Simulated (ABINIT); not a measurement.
# AlGaN₂: electron bands

AlGaN₂ in the trigonal space group P3m1; a = 3.145 Å and c = 5.097 Å. The bands below were computed with LDA in ABINIT (a plane-wave cutoff of 980 eV). Dots are the computed points. Zero is the top of the valence band.

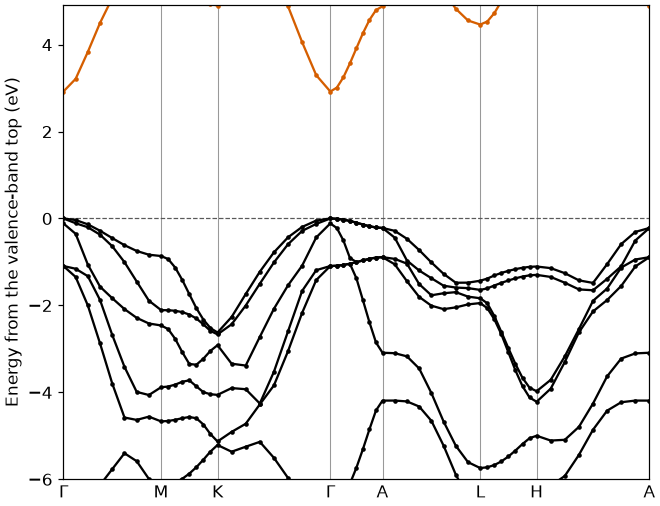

Both band edges lie at Γ on this path. The smallest gap on the path, 2.92 eV, is a vertical one to within 0.01 eV. Gaps from LDA tend to fall short of measured ones, often by a third or more. The structure is taken as given: this run doesn't tell whether it is the form that the compound takes at room conditions.

```
point  highest filled (eV)  lowest empty (eV)  difference (eV)
    Γ                 0.00               2.92             2.92
    M                −0.86               5.13             6.00
    K                −2.62               4.90             7.52
    A                −0.22               4.88             5.10
    L                −1.43               4.46             5.89
    H                −1.11               6.48             7.58
```

Some of these levels lie outside the frame of the plot.

Measured cost of this study's runs, whether or not they are used above (ABINIT, LDA, AlGaN2, 4 atoms, cutoff 36 Ha), all on 4 MPI ranks of Arm Neoverse V2, shared host:

| run | k-mesh | wall time |
| --- | --- | --- |
| SCF | 6×6×4 | 15 s |
| bands | – | 21 s |

Each time is that of one step. Some steps read the files of earlier runs, which need not all be listed here.
